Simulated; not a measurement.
# Cost against accuracy in the optics of BeTe, part 2 of 2

Settings are changed, step by step, from a base run on BeTe. The cell comes from an older database entry, whose edges can differ from later determinations, mostly by under a per cent.

DFT, r2SCAN, plane-wave PAW, default files, scalar-relativistic, independent-particle optical response without local fields.

So far. Step 5 (Scissors of 1.2 eV): ε∞ goes from 7.24 to 6.22, the least direct gap goes from 3.97 to 5.17 eV, the onset goes from 3.97 to 5.17 eV and the main peak goes from 5.59 to 6.79 eV, at about the same cost.

The database entry behind the starting cell differs from later determinations by our own check (an axis about 1.5 % short against later determinations), so it need not match the best structure at ambient conditions.

### Step 6. Scissors of 1.6 eV (continued)

The Im ε has structure finer than the step of the table below, so its rows give means over 1 eV, whole bins alone (the curve runs from 0 to 14 eV). Peaks (eV: height): base run 5.6: 37.8; scissors of 1.6 eV 7.2: 37.8.

The runs together. The Im ε by photon energy; means over each step:

| photon energy (eV) | base run | scissors of 1.6 eV |
| --- | --- | --- |
| 3 | 0 | 0 |
| 4 | 1.89 | 0 |
| 5 | 14.4 | 0.00643 |
| 6 | 20.8 | 5.36 |
| 7 | 8.93 | 22.5 |
| 8 | 4.66 | 13.6 |
| 9 | 2.78 | 6.73 |
| 10 | 2.03 | 3.74 |
| 11 | 1.48 | 2.45 |
| 12 | 1.06 | 1.76 |
| 13 | 0.794 | 1.31 |

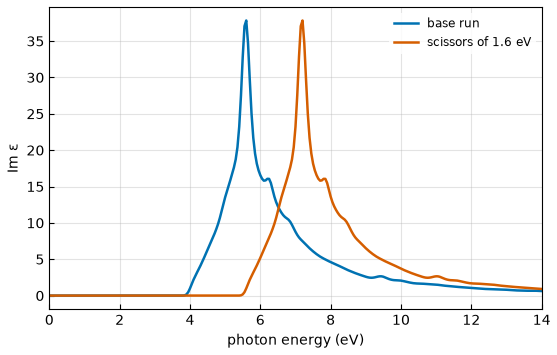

Im ε against photon energy.

ε∞ goes from 7.24 to 5.95, the least direct gap goes from 3.97 to 5.57 eV, the onset goes from 3.97 to 5.57 eV and the main peak goes from 5.59 to 7.19 eV, at about the same cost.

### Step 7. Scissors of 2 eV

Contents of input.yaml:

```yaml
crystal:
  lattice:
    - [0.0, 2.77, 2.77]
    - [2.77, 0.0, 2.77]
    - [2.77, 2.77, 0.0]
  atoms:
    - { symbol: Te, position: [0.75, 0.75, 0.75] }
    - { symbol: Be, position: [0.0, 0.0, 0.0] }
kpoints:
  mp_grid: { grid: [8, 8, 8] }
scf:
  occupations: { method: fixed }
hamiltonian:
  xc: r2scan
  pseudopotentials: { kind: paw }
output:
  optics:
    e_range: [0, 14]
    de: 0.05
    sigma: 0.1
    scissors: 2.0
    nscf_kmesh: { grid: [8, 8, 8] }
    bands: { spectra_wanted_up_to: 14 }
```

Started as:

```bash
$ dft run input.yaml --threads 4 --pin off --max-ram 8192MiB --backend cpu --events-out ev --progress --plain --runs-dir out
```

Numbers of over 12 decimals in the logs are rounded to 6 here.

Output:

```text
[...]
Crystal: 2 atoms, lattice volume = 42.508 Å³
Basis set: ecut = 500 eV, 1067 PW (Γ), exchange–correlation on 120×120×120 points (64 copies of the dense FFT grid, shifted against one another)
Bands: 13, of which v1, the nominal top of the filled ones, is band 9 counted from 1 (8 counted from 0)
[...]
k-points: 29 of 512 (time reversal used)
[...]
SCF 1 converged in 8 iterations: F = -7089.054971 eV  dr2 = 9.60e-13
[...]
SCF converged after 8 iterations
Free energy (F): -7089.054971 eV
[...]
Fermi energy:    7.938795 eV
[...]
(head of the table of spectra)
# eps_inf(xx yy zz) = 5.715331 5.715331 5.715331
# eps_inf_bands = all
# eps_inf_summed_bands(xx yy zz) = 5.643773 5.643773 5.643773
# eps_inf_completed(xx yy zz) = 5.715331 5.715331 5.715331
# k_sum = mesh_cells
# eps2_relative_error = 0.0034
# eps_inf_relative_error = 0.0040
# f_sum_n_eff(xx yy zz) = 10.633725 10.633725 10.633725 of n_electrons = 18.000000
# f_sum_n_eff_momentum_only(xx yy zz) = 7.017508 7.017508 7.017508
# n_bands = 22
# n_bands_set_by = photon_energy
# valid_up_to_ev = 22.156174
# evaluated_top_ev = 64.300000
# all_electron_strengths = true
# band_completion = completed
# lanczos_steps = 6
# wanted_up_to_ev = 14.000000
# change_inside_cells = 0.0001 (estimated)
```

It took 7.8 s on 4 threads of Intel Xeon at 2.70GHz, shared host; peak memory 0.68 GiB; 27 s of CPU time.

Read-outs, printed or worked out from the files:

| Item | Value |
| --- | --- |
| electronic dielectric constant ε∞, mean over x, y and z (by symmetry where fewer were run) | 5.715 |
| absorption onset, first axis (α over 10⁴ cm⁻¹, or the direct gap if that lies higher) | 5.973 eV |
| main peak of Im epsilon, first axis | 7.585 eV |
| least direct gap on the mesh | 5.973 eV |
| spectra valid up to | 22.16 eV |

The Im ε has structure finer than the step of the table below, so its rows give means over 1 eV, whole bins alone (the curve runs from 0 to 14 eV). Peaks (eV: height): base run 5.6: 37.8; scissors of 2 eV 7.6: 37.8.

The runs together. Im ε against photon energy; means over each step:

| photon energy (eV) | base run | scissors of 2 eV |
| --- | --- | --- |
| 3 | 0 | 0 |
| 4 | 1.89 | 0 |
| 5 | 14.4 | 0 |
| 6 | 20.8 | 1.89 |
| 7 | 8.93 | 14.4 |
| 8 | 4.66 | 20.8 |
| 9 | 2.78 | 8.93 |
| 10 | 2.03 | 4.66 |
| 11 | 1.48 | 2.78 |
| 12 | 1.06 | 2.03 |
| 13 | 0.794 | 1.48 |

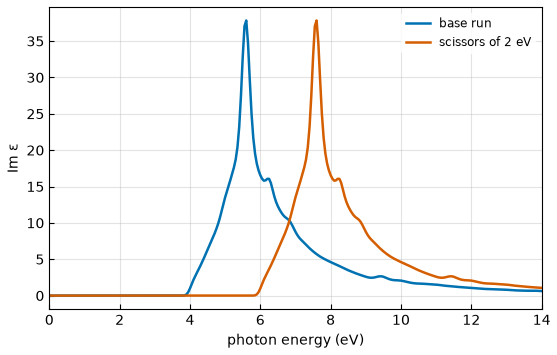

Im ε against photon energy.

ε∞ goes from 7.24 to 5.72, the least direct gap goes from 3.97 to 5.97 eV, the onset goes from 3.97 to 5.97 eV and the main peak goes from 5.59 to 7.59 eV, at about the same cost.

### Step 8. Runs side by side

Times are for 4 threads of Intel Xeon at 2.70GHz, shared host. The series side by side:

| no. | run | electronic dielectric constant ε∞, mean over x, y and z (by symmetry where fewer were run) | absorption onset, first axis (α over 10⁴ cm⁻¹, or the direct gap if that lies higher) (eV) | main peak of Im epsilon, first axis (eV) | time | memory (GiB) |
| --- | --- | --- | --- | --- | --- | --- |
| 1 | spectrum | 7.241 | 3.973 | 5.585 | 7.8 s | 0.68 |
| 2 | scissors of 0.4 eV | 6.857 | 4.373 | 5.985 | 8.4 s | 0.68 |
| 3 | scissors of 0.8 eV | 6.520 | 4.773 | 6.385 | 7.7 s | 0.68 |
| 4 | scissors of 1.2 eV | 6.221 | 5.173 | 6.785 | 8.9 s | 0.68 |
| 5 | scissors of 1.6 eV | 5.955 | 5.573 | 7.185 | 8.2 s | 0.68 |
| 6 | scissors of 2 eV | 5.715 | 5.973 | 7.585 | 7.8 s | 0.68 |

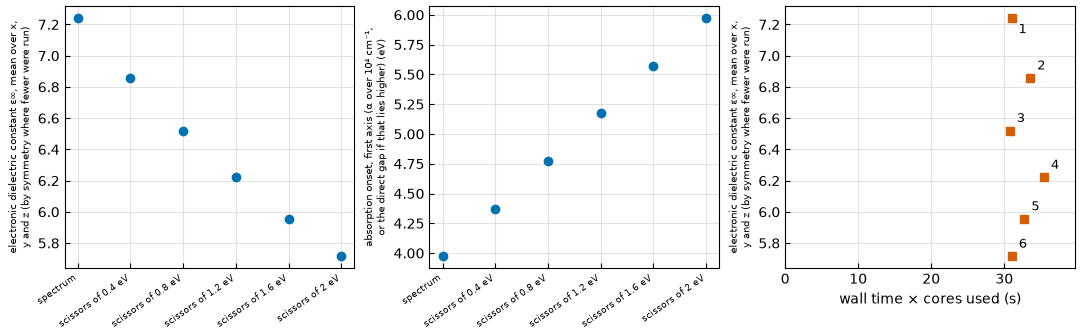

The series as plots; the last panel sets the first result against cost, with the runs numbered as in the table.

### Step 9. Outcome

```yaml
electronic_dielectric_constant_eps_infinity_mean_over_x_y_and_z_by_symmetry_where_fewer_were_run_independent_particles: 7.24
absorption_onset_first_axis_alpha_over_1e4_cm_minus1_or_the_direct_gap_if_that_lies_higher: 3.97 eV
main_peak_of_im_epsilon_first_axis: 5.59 eV
```

What this shows: ε∞ moves most in “scissors of 2 eV” (-21 %), “scissors of 1.6 eV” (-18 %) and “scissors of 1.2 eV” (-14 %). Lines 0.1 eV wide carry a tail of absorption under the direct gap, past the threshold already at 3.90 eV. Across the runs of step 8 the electronic dielectric constant ε∞, mean over x, y and z (by symmetry where fewer were run) runs from 5.72 (scissors of 2 eV) to 7.24 (spectrum). Excitons and phonon-assisted transitions are missing, and so are local fields; r2SCAN gaps are as a rule too small, which pulls the onset down and ε∞ up. In the base run ε includes the program's bounded estimate of what the bands above those summed add. Spin-orbit coupling is left out although heavy atoms are present.

[Logs are printed without paths, hosts, clocks, repeated set-up lines and the standing remarks that a program may print on its own settings, such as how far it seeks lower states.]

[Hosts, paths, dates, database ids (printed as entryN), source tags and the programs' standing remarks are cut or masked in the printed files.]
